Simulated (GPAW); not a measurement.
# Energy loss in LiF at growing momentum

Griceite (LiF), cubic, space group Fm3̄m (No. 225), with a = 4.028 Å. GPAW computed the loss function with LDA in the random-phase approximation, with local fields, on 15 × 15 × 15 k-points and with Lorentzian lines of 0.30 eV full width. Each curve belongs to one momentum that the fast electron hands over, and is widened by a Gaussian of 0.8 eV, much as a spectrometer would do.

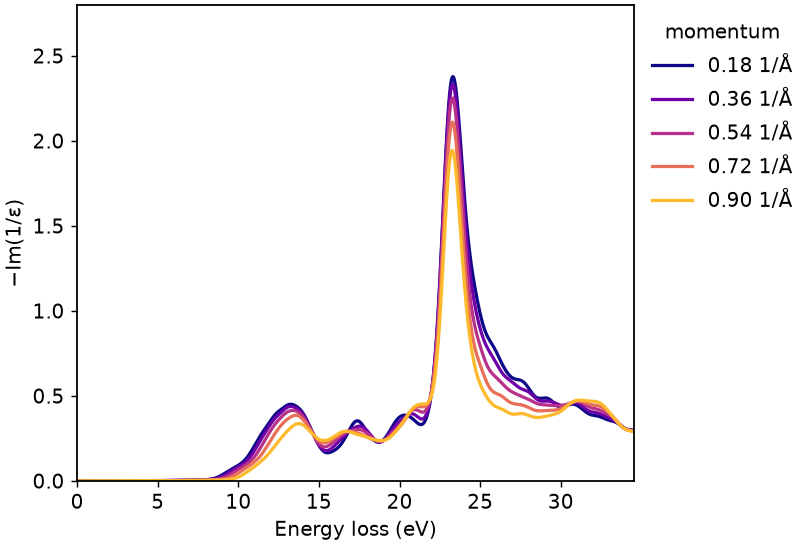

| momentum (1/Å) | highest point (eV) | its height |
| --- | --- | --- |
| 0.18 | 23.3 | 2.38 |
| 0.36 | 23.3 | 2.33 |
| 0.54 | 23.3 | 2.25 |
| 0.72 | 23.3 | 2.11 |
| 0.90 | 23.2 | 1.94 |

The highest point hardly moves, staying within 0.1 eV, while its height goes from 2.38 to 1.94. A lower peak shifts from 13.2 to 13.7 eV. The momentum points along a body diagonal of the cube.

The run also holds a curve at 1.08 1/Å, not shown here. Small ripples in the curves can come from the mesh. LDA's too small a gap and the missing excitons shift and reshape the losses near the onset.

Wall times in the study that this comes from, which may hold more runs than are used here (GPAW, LDA, LiF, 2 atoms, cutoff 500 eV), all on 1 thread of Arm Neoverse V1, shared host:

| run | k-mesh | local-field cutoff | wall time |
| --- | --- | --- | --- |
| SCF | 10×10×10 | – | 4.2 s |
| states at fixed density | 15×15×15 | – | 19 s |
| loss spectrum | 15×15×15 | 50 eV | 30 s |

Each time is that of one step. Some steps read the files of earlier runs, which need not all be listed here.
